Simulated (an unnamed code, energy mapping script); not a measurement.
# Spin model of MnS from collinear orders

Wanted: the magnetic order of MnS, its couplings and an estimate of its ordering temperature, by PBE+U (4 eV).

Program: the unnamed code. Level of theory: PBE with U = 4 eV on Mn d, ortho-atomic projectors; plane waves, U on orthogonalised atomic orbitals unless named otherwise, collinear spin, no spin–orbit coupling. Results are calculated unless marked as measured.

The database entry behind the starting cell differs from later determinations by our own check (an axis about 0.2 % short against later determinations), so it need not match the best structure at ambient conditions.

### Step 1. The starting structure

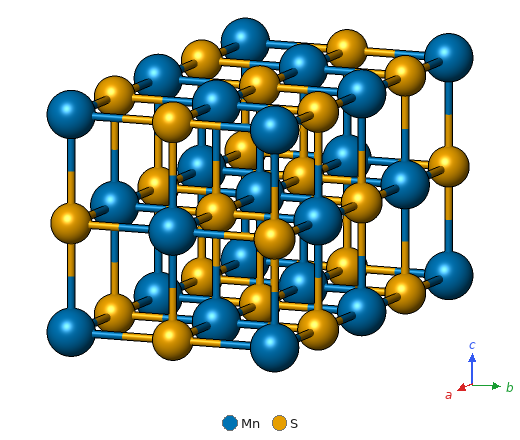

Start, viewed slightly off an axis; manganese blue, sulfur orange. 2×1×1 cells are drawn. This picture shows the conventional cell, with its axes. Some periodic images of atoms are drawn too.

A Hubbard U penalises fractional filling of the shell. It raises the cost of virtual hops to the neighbours, so couplings that rest on such hops usually weaken.

### Step 2. Probe run

One run in the crystal's own cell, under PBE with U = 3.8 eV on Mn d, ortho-atomic projectors, shows which elements keep a moment. Transition or f elements with 0.3 μB or more enter the spin model; moments induced on other atoms do not.

File input.yaml:

```yaml
crystal:
  lattice:
    - [0.0, 2.6045, 2.6045]
    - [2.6045, 0.0, 2.6045]
    - [2.6045, 2.6045, 0.0]
  atoms:
    - { symbol: Mn, position: [0.0, 0.0, 0.0], spin: 4.5 }
    - { symbol: S, position: [0.5, 0.5, 0.5] }
magnetization:
  spin_polarized: true
kpoints:
  mp_grid: { grid: [9, 9, 9] }
hamiltonian:
  xc: pbe
  hubbard:
    sites: [{ species: Mn, l: d, u_eff: 3.8 }]
    projectors: ortho-atomic
scf:
  occupations: { method: fermi_dirac, width: 0.05 }
output:
  eigenvalues: true
```

Command:

```
$ dft run input.yaml --threads 4 --pin off --max-ram 8192MiB --backend cpu --events-out ev --progress --plain --runs-dir out
```

Numbers of over 12 decimals in the logs are rounded to 6 here.

Log:

```text
Engine: dft, aarch64-unknown-linux-gnu
Pseudopotentials: kind: paw
Pseudopotential: Mn, paw, valence charge 15, recommended cutoff 420 eV (normal), Mn.paw
Pseudopotential: S, paw, valence charge 6, recommended cutoff 420 eV (normal), S.paw
Functional definition: PBE
  parameter kappa = 0.804
  parameter beta = 0.066725
  exchange = pbe_x(kappa = kappa, mu = beta*pi^2/3)
  correlation = pbe_c(beta = beta)
Crystal: 2 atoms, lattice volume = 35.335 Å³
Basis set: ecut = 420 eV, 701 PW (Γ)
Bands: 17, of which v1, the nominal top of the filled ones, is band 11 counted from 1 (10 counted from 0)
Symmetry: 48 space group operations
Space group: Fm-3m (ITA 225), of the structure as read, at distance tolerance 3.3e-5 Å
Magnetic group: BNS 225.116 (UNI 1618), of the structure as read, at distance tolerance 3.3e-5 Å
k-points: 35 of 729
Non-local potential: Mn, projectors of the file, l = 0: 3, l = 1: 2, l = 2: 3, l = 3: 1
Non-local potential: S, projectors of the file, l = 0: 2, l = 1: 2, l = 2: 2
PAW form: soft (Blöchl's): semilocal exchange-correlation on the pseudo side does not see the compensation charge
PAW one-centre angular grid: Mn, 590 points (default); XC on 64 Gauss nodes
PAW one-centre angular grid: S, 110 points (default); XC on 64 Gauss nodes
Initial density: superposition of atomic densities (chi_scale 0.1, normalization cell, long waves kept (reshape's long-wave potential 0.00 eV rms))
Starting moments: Σ|m| = 4.5 μB on 1 of 2 sites
Initial wavefunctions: pseudopotential atomic-orbital guess
Functional: x = pbe(κ = 0.804, μ = 0.219515), c = pbe(β = 0.066725)
SCF iter   1: F=—  HF=-4801.045963 eV  |F-HF|=—  |Δ(HF+E_count)|=         —  Δρ=6.27e-2 (↑6.27e-2 ↓2.74e-2)  dr2=1.77e0  dr2_m=2.27e-1  M=4.980 μB ∫|m|=4.980 μB  β_m=1.00  ethr=3.10e-3  ⟨swp⟩=4.3  Hψ=5539  notcnv=0
preconditioner: auto → none  [insulator: Δε(μ)=0.154 eV  Ē_g=10.614 eV  σ=0.050 eV  W_gap=0.64  n_scr=14 (ndim 8)  ℏωp=22.5 eV  f_vac=0.000  D(μ)=0.25/eV (n_scr^D=0)  ε∞_Penn≈5.5]
SCF iter   2: F=—  HF=-4800.845506 eV  |F-HF|=—  |Δ(HF+E_count)|=   2.00e-1  Δρ=1.09e-2 (↑1.04e-2 ↓1.09e-2)  dr2=1.13e-1  dr2_m=8.76e-3  M=5.000 μB ∫|m|=5.000 μB  β_m=1.00  ethr=3.10e-3  ⟨swp⟩=3.0  Hψ=2945  notcnv=0  defer=65
SCF iter   3: F=—  HF=-4800.966772 eV  |F-HF|=—  |Δ(HF+E_count)|=   1.21e-1  Δρ=5.92e-3 (↑5.92e-3 ↓5.67e-3)  dr2=3.23e-2  dr2_m=5.03e-4  M=5.000 μB ∫|m|=5.000 μB  β_m=1.00  ethr=5.38e-4  ⟨swp⟩=2.1  Hψ=1919  notcnv=0  defer=65
SCF iter   4: F=—  HF=-4801.032922 eV  |F-HF|=—  |Δ(HF+E_count)|=   6.61e-2  Δρ=2.46e-3 (↑2.46e-3 ↓2.14e-3)  dr2=3.71e-3  dr2_m=9.65e-5  M=5.000 μB ∫|m|=5.000 μB  β_m=0.30  ethr=1.54e-4  ⟨swp⟩=2.3  Hψ=1986  notcnv=0  defer=65
Mixer restart at iter 4: flushing history
[...]
SCF iter   7: F=—  HF=-4801.091475 eV  |F-HF|=—  |Δ(HF+E_count)|=   1.65e-4  Δρ=2.31e-4 (↑2.31e-4 ↓1.14e-4)  dr2=2.09e-5  dr2_m=4.95e-6  M=5.000 μB ∫|m|=5.000 μB  β_m=0.48  ethr=2.61e-6  ⟨swp⟩=2.4  Hψ=1787  notcnv=0  defer=65
SCF iter   8: F=—  HF=-4801.091473 eV  |F-HF|=—  |Δ(HF+E_count)|=   2.12e-6  Δρ=7.64e-5 (↑7.64e-5 ↓5.45e-5)  dr2=6.83e-7  dr2_m=1.17e-6  M=5.000 μB ∫|m|=5.000 μB  β_m=0.70  ethr=9.96e-8  ⟨swp⟩=2.1  Hψ=1698  notcnv=0  defer=65
iter 9 met the thresholds in force, and the SCF goes on: an eigenvalue changes by 1.49 meV, over its tolerance of 0.50 meV (output.eigenvalues, Limitations)
SCF iter   9: F=-4801.091475 eV  HF=-4801.091475 eV  |F-HF|=5.17e-9  |Δ(HF+E_count)|=   1.95e-6  Δρ=2.41e-5 (↑2.41e-5 ↓9.54e-6)  dr2=9.42e-8  dr2_m=7.09e-8  M=5.000 μB ∫|m|=5.000 μB  β_m=0.69  ethr=4.76e-10  ⟨swp⟩=5.9  Hψ=5003  notcnv=0
SCF iter  10: F=-4801.091475 eV  HF=-4801.091475 eV  |F-HF|=5.18e-9  |Δ(HF+E_count)|=   7.08e-8  Δρ=3.21e-6 (↑3.03e-6 ↓3.21e-6)  dr2=1.36e-10  dr2_m=3.08e-9  M=5.000 μB ∫|m|=5.000 μB  ethr=4.48e-10  ⟨swp⟩=1.5  Hψ=3554  notcnv=0
SCF 1 converged in 10 iterations: F = -4801.091475 eV  dr2 = 1.36e-10
[...]
SCF converged after 10 iterations
an eigenvalue changed by more than its tolerance at an iteration that met the thresholds in force, so the SCF went on 1 time: the last check found none over its tolerance
Magnetization: 5.0000 μB (13.0000 up, 8.0000 down)
Absolute magnetization: 5.0000 μB (∫|ρ↑−ρ↓|, with the PAW one-centre terms)
Spin contamination: 0.0111 ħ² per cell (⟨S²⟩ above its minimum at these occupations)
Per-site moments (μB) at R_I (Å): [(4.496904, 1.074356), (0.118089, 1.074356)]
Free energy (F): -4801.091475 eV
Harris-Foulkes:  -4801.091475 eV  (|F-HF|=5.18e-9)
Internal energy: -4801.091471 eV  (E = F + TS)
E sigma→0 (E₀):  -4801.091473 eV
Entropy (-TS):   -0.000004 eV (-0.002 meV/atom)
Fermi energy:    10.662089 eV
--- Per-component energies (eV) ---
  E_band       = -309.356107
  E_kinetic    = 405.348760
  E_local      = -2451.785181  (includes V_loc(G=0)·N_el)
  E_nonlocal   = 281.862672
  E_hartree    = 1003.848034
  E_xc         = -208.279892
  E_vxc        = -229.544372  (∫ρ·V_xc dr)
  E_hubbard    = 0.561858  (on-site DFT+U / exact-exchange correction)
  E_vhub       = -8.903986  (the Hubbard potential's part of the band-sum identity)
  E_paw        = -1907.533538  (= ΣΔE_a)
  E_vpaw       = -314.029988  (= ΣTr[D̂ρ^β])
  E_aug_tail   = -0.000008  (compensation charges beyond the density's cutoff)
  E_ewald      = -1925.114175
  E_smearing   = -0.000004  (= −TS)
  E_closure    = 0.000000  (closes the sum)
  Σ components = -4801.091475   (vs F -4801.091475, Δ=0.00e0)
--- Band table (eV; the first three rows and the last of 70) ---
  k-point 0 ↑: bands = [... 7 lower, 4.6848, 4.8006, 4.8006, 8.6916, 8.6916, 8.6916, 12.0632, 18.8195, ... 2 higher]
  k-point 1 ↑: bands = [... 7 lower, 4.6391, 4.7657, 4.7657, 7.9247, 8.8798, 8.8798, 12.8636, 17.8840, ... 2 higher]
  k-point 2 ↑: bands = [... 7 lower, 4.3578, 4.8876, 4.8876, 6.8059, 9.3297, 9.3297, 13.8333, 17.1966, ... 2 higher]
  k-point 34 ↓: bands = [... 7 lower, 6.6664, 12.5800, 12.7045, 13.0285, 13.2462, 13.5394, 16.1213, 17.6734, ... 2 higher]
Occupation matrices written to <dir>
```

Wall time 1.1 s (4 threads of Arm Neoverse V1, shared host); peak memory 0.31 GiB; 3.7 s of CPU time.

Spin moment in the sphere by atom:

```tsv
atom	spin moment in the sphere (μB)
Mn1	4.50
S2	0.12
```

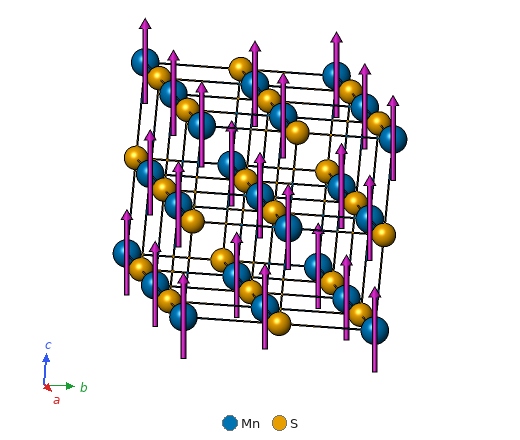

Spin moment in the sphere as arrows, the longest 4.50 μB. Up and down stand for the sign. Arrows give size and sign along the axis of quantisation, drawn up and down the page. 2×1×1 conventional cells are drawn. Some periodic images of atoms are drawn too.

The run ends ferromagnetic; Mn carries the moments.

### Step 3. A run to fix the orbital filling

A corrected shell can settle in several orbital fillings. One parallel run, with an occupation width a fifth wider than the orders use, therefore is to supply the occupation matrices. All orders start from them.

input.yaml, the sections that differ from step 2:

```yaml
kpoints:
  mp_grid: { grid: [7, 7, 7] }
hamiltonian:
  xc: pbe
  hubbard:
    sites: [{ species: Mn, l: d, u_eff: 4.0 }]
    projectors: ortho-atomic
scf:
  occupations: { method: fermi_dirac, width: 0.06 }
# crystal, magnetization, output: as in step 2
```

Log:

```text
[...]
Crystal: 2 atoms, lattice volume = 35.335 Å³
Basis set: ecut = 420 eV, 701 PW (Γ)
Bands: 17, of which v1, the nominal top of the filled ones, is band 11 counted from 1 (10 counted from 0)
Symmetry: 48 space group operations
[...]
k-points: 20 of 343
[...]
Starting moments: Σ|m| = 4.5 μB on 1 of 2 sites
[...]
SCF iter   1: F=—  HF=-4801.001169 eV  |F-HF|=—  |Δ(HF+E_count)|=         —  Δρ=6.27e-2 (↑6.27e-2 ↓2.67e-2)  dr2=1.71e0  dr2_m=2.35e-1  M=4.979 μB ∫|m|=4.979 μB  β_m=1.00  ethr=3.10e-3  ⟨swp⟩=4.3  Hψ=3157  notcnv=0
[...]
SCF iter  10: F=-4801.060979 eV  HF=-4801.060979 eV  |F-HF|=5.15e-9  |Δ(HF+E_count)|=   1.31e-7  Δρ=3.19e-6 (↑3.08e-6 ↓3.19e-6)  dr2=2.01e-10  dr2_m=3.11e-9  M=5.000 μB ∫|m|=5.000 μB  ethr=4.76e-10  ⟨swp⟩=3.1  Hψ=2105  notcnv=0
SCF 1 converged in 10 iterations: F = -4801.060979 eV  dr2 = 2.01e-10
[...]
SCF converged after 10 iterations
Magnetization: 5.0000 μB (13.0000 up, 8.0000 down)
Absolute magnetization: 5.0000 μB (∫|ρ↑−ρ↓|, with the PAW one-centre terms)
[...]
Per-site moments (μB) at R_I (Å): [(4.502429, 1.074356), (0.113941, 1.074356)]
Free energy (F): -4801.060979 eV
[...]
Internal energy: -4801.060967 eV  (E = F + TS)
E sigma→0 (E₀):  -4801.060973 eV
Entropy (-TS):   -0.000012 eV (-0.006 meV/atom)
Fermi energy:    10.695746 eV
[...]
--- Band table (eV; the first three rows and the last of 40) ---
  k-point 0 ↑: bands = [... 7 lower, 4.5714, 4.6865, 4.6865, 8.7014, 8.7014, 8.7014, 12.0662, 18.8207, ... 2 higher]
  k-point 1 ↑: bands = [... 7 lower, 4.4635, 4.6771, 4.6771, 7.5802, 8.9932, 8.9932, 13.2172, 17.5712, ... 2 higher]
  k-point 2 ↑: bands = [... 7 lower, 4.0905, 4.8643, 4.8643, 6.3645, 9.6135, 9.6135, 13.8421, 16.9799, ... 2 higher]
  k-point 19 ↓: bands = [... 7 lower, 6.8954, 12.5307, 12.9116, 13.2190, 13.2640, 13.6180, 15.8743, 17.6809, ... 2 higher]
Occupation matrices written to <dir>
```

Elapsed: 0.73 s, on 4 threads; peak memory 0.29 GiB; 2.2 s of CPU time.

This step gave:

```yaml
final_state: ferromagnetic
electrons_in_the_corrected_shells: 5.272 e
largest_moment: 4.502 μB
```

### Step 4. Run 1 (parallel; cell A, 4 atoms)

Each cell gets its own parallel run on the same mesh, so that most of the mesh error cancels in the differences.

File input.yaml:

```yaml
crystal:
  lattice:
    - [0.0, -2.6045, -2.6045]
    - [-2.6045, 0.0, -2.6045]
    - [2.6045, 2.6045, -5.209]
  atoms:
    - { symbol: Mn, position: [0.5, 0.5, 0.5], spin: 4.5 }
    - { symbol: Mn, position: [0.0, 0.0, 0.0], spin: 4.5 }
    - { symbol: S, position: [0.75, 0.75, 0.75] }
    - { symbol: S, position: [0.25, 0.25, 0.25] }
magnetization:
  spin_polarized: true
kpoints:
  mp_grid: { grid: [7, 7, 7] }
hamiltonian:
  xc: pbe
  hubbard:
    sites:
      - { species: Mn, l: d, u_eff: 4.0 }
      - { site: 0, l: d, u_eff: 4.0, starting_ns: [{ spin: up, occupation_matrix: mn1_major }, { spin: down, occupation_matrix: mn1_minor }] }
      - { site: 1, l: d, u_eff: 4.0, starting_ns: [{ spin: up, occupation_matrix: mn1_major }, { spin: down, occupation_matrix: mn1_minor }] }
    projectors: ortho-atomic
    occupation_matrices:
      mn1_major:
        matrix:
          - [0.992, 0.0, 0.0, 0.0, 0.0]
          - [0.0, 0.998, 0.0, 0.0, 0.0]
          - [0.0, 0.0, 0.998, 0.0, 0.0]
          - [0.0, 0.0, 0.0, 0.992, 0.0]
          - [0.0, 0.0, 0.0, 0.0, 0.998]
      mn1_minor:
        matrix:
          - [0.11, 0.0, 0.0, 0.0, 0.0]
          - [0.0, 0.025, 0.0, 0.0, 0.0]
          - [0.0, 0.0, 0.025, 0.0, 0.0]
          - [0.0, 0.0, 0.0, 0.11, 0.0]
          - [0.0, 0.0, 0.0, 0.0, 0.025]
scf:
  occupations: { method: fermi_dirac, width: 0.05 }
output:
  eigenvalues: true
  write_density: true
  write_potential: true
  elf: true
  volumetric_format: npy
```

Log:

```text
[...]
Crystal: 4 atoms, lattice volume = 70.670 Å³
Basis set: ecut = 420 eV, 1401 PW (Γ)
Bands: 31, of which v1, the nominal top of the filled ones, is band 21 counted from 1 (20 counted from 0)
Symmetry: 24 space group operations
[...]
k-points: 44 of 343
[...]
Starting moments: Σ|m| = 9 μB on 2 of 4 sites
[...]
SCF iter   1: F=—  HF=-9602.125171 eV  |F-HF|=—  |Δ(HF+E_count)|=         —  Δρ=6.29e-2 (↑6.29e-2 ↓2.78e-2)  dr2=3.59e0  dr2_m=4.56e-1  M=9.990 μB ∫|m|=9.990 μB  β_m=1.00  ethr=3.10e-3  ⟨swp⟩=4.9  Hψ=10064  notcnv=0
[...]
spin=Collinear: Resta preconditioning applied to the charge; magnetization (m = ρ↑ − ρ↓) channel mixes plain (no charge-response kernel on spin).
SCF iter   2: F=—  HF=-9601.799332 eV  |F-HF|=—  |Δ(HF+E_count)|=   3.26e-1  Δρ=2.22e-2 (↑2.22e-2 ↓1.28e-2)  dr2=6.55e-1  dr2_m=3.22e-2  M=10.000 μB ∫|m|=10.000 μB  β_m=1.00  ethr=3.10e-3  ⟨swp⟩=2.7  Hψ=5837  notcnv=0  defer=199
[...]
SCF iter  12: F=-9602.123313 eV  HF=-9602.123313 eV  |F-HF|=8.67e-9  |Δ(HF+E_count)|=   1.93e-7  Δρ=2.60e-6 (↑2.34e-6 ↓2.60e-6)  dr2=1.25e-8  dr2_m=4.88e-10  M=10.000 μB ∫|m|=10.000 μB  ethr=2.38e-10  ⟨swp⟩=3.5  Hψ=7702  notcnv=0
SCF 1 converged in 12 iterations: F = -9602.123313 eV  dr2 = 1.25e-8
[...]
SCF converged after 12 iterations
Magnetization: 10.0000 μB (26.0000 up, 16.0000 down)
Absolute magnetization: 10.0000 μB (∫|ρ↑−ρ↓|, with the PAW one-centre terms)
[...]
Per-site moments (μB) at R_I (Å): [(4.502493, 1.074356), (4.502493, 1.074356), (0.113614, 1.074356), (0.113614, 1.074356)]
Free energy (F): -9602.123313 eV
[...]
Internal energy: -9602.123310 eV  (E = F + TS)
E sigma→0 (E₀):  -9602.123311 eV
Entropy (-TS):   -0.000003 eV (-0.001 meV/atom)
Fermi energy:    10.694056 eV
[...]
--- Specified on-site occupations, and those of the state reported ---
  electrons in the specified blocks: 10.5460 specified, 10.5447 found
  site 1 (l=d) ↓: largest change of an orbital's occupation 0.0004; electrons 0.2950 specified, 0.2943 found; spectral distance 0.0005
[...]
site 1 (l=d) ↑: largest change of an orbital's occupation 0.0002; electrons 4.9780 specified, 4.9780 found; spectral distance 0.0003
[...]
--- Band table (eV; the first three rows and the last of 88) ---
  k-point 0 ↑: bands = [... 17 lower, 4.6864, 5.0511, 5.0511, 5.9946, 8.7009, 8.7009, 8.7010, 10.2031, ... 6 higher]
  k-point 1 ↑: bands = [... 17 lower, 4.6519, 5.0267, 5.0267, 6.0185, 8.3323, 8.7794, 8.7794, 10.1238, ... 6 higher]
  k-point 2 ↑: bands = [... 17 lower, 4.6769, 4.9591, 4.9591, 6.1156, 7.5798, 8.9927, 8.9927, 9.9097, ... 6 higher]
  k-point 43 ↓: bands = [... 17 lower, 12.4823, 13.1230, 13.2060, 13.2821, 13.3700, 13.5203, 13.5512, 13.6192, ... 6 higher]
Occupation matrices written to <dir>
```

Run time: 4.2 s. Hardware: 4 threads; peak memory 0.47 GiB; 16 s of CPU time.

Spin moment in the sphere by atom:

```tsv
atom	spin moment in the sphere (μB)
Mn1	4.50
Mn2	4.50
S3	0.11
S4	0.11
```

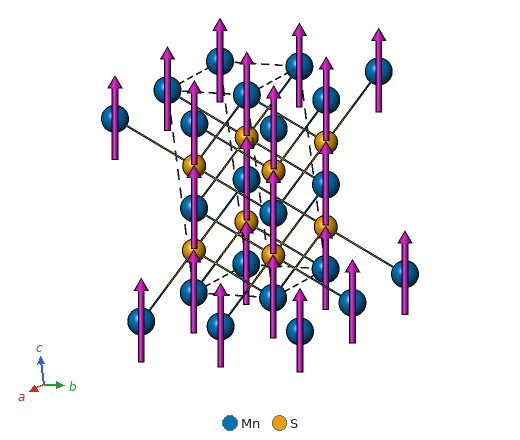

Spin moment in the sphere as arrows, the longest 4.50 μB. Up and down stand for the sign. Arrows give size and sign along the axis of quantisation, drawn up and down the page. Bonds to atoms that aren't drawn are left out. 2×2×1 cells are drawn. Some periodic images of atoms are drawn too.

The run ends ferromagnetic.

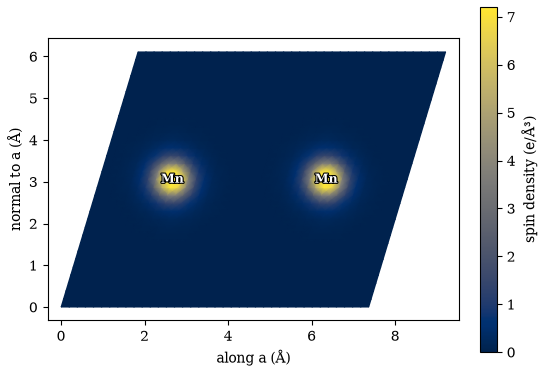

Spin density in the ac plane at fractional y = 0.000, with atoms of Mn within 0.2 Å of it. The map starts off the cell's origin, so that atoms lie inside it.

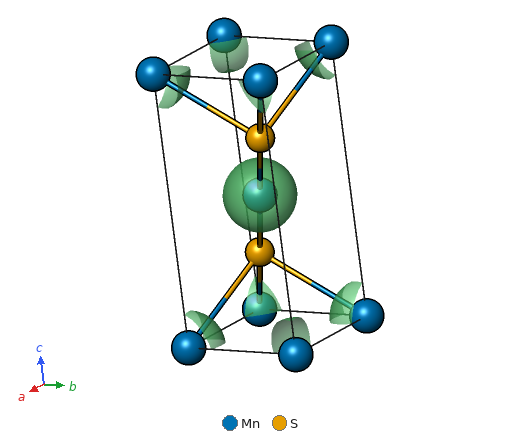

Surface of spin density = 0.53 e/Å³, which holds about 70 % of the integral of its size. Bonds to atoms that aren't drawn are left out.

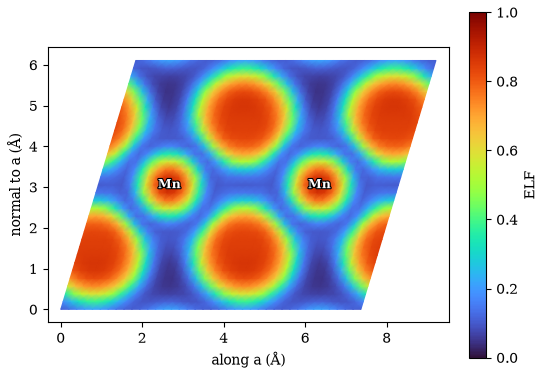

ELF in the ac plane at fractional y = 0.000, with atoms of Mn within 0.2 Å of it. It is the smooth field of the valence electrons, not physical close to the nuclei. The map starts off the cell's origin, so that atoms lie inside it.

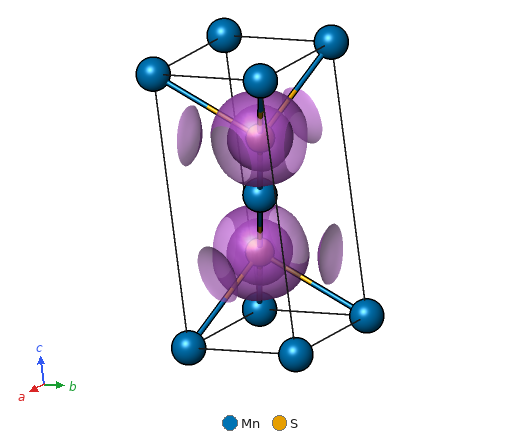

Surface of ELF = 0.82. Bonds to atoms that aren't drawn are left out.

(Part 1 of 2 ends here.)

[Logs and program files are shortened in this print: banners, set-up blocks, solver, clock and traceback lines can be left out without a mark of their own.]

[Logs are printed without paths, hosts, clocks, repeated set-up lines and the standing remarks that a program may print on its own settings, such as how far it seeks lower states.]

[Hosts, paths, dates, database ids (printed as entryN), source tags and the programs' standing remarks are cut or masked in the printed files.]

[Where a cell is said to come from a database of computed structures, the database is the Materials Project.]
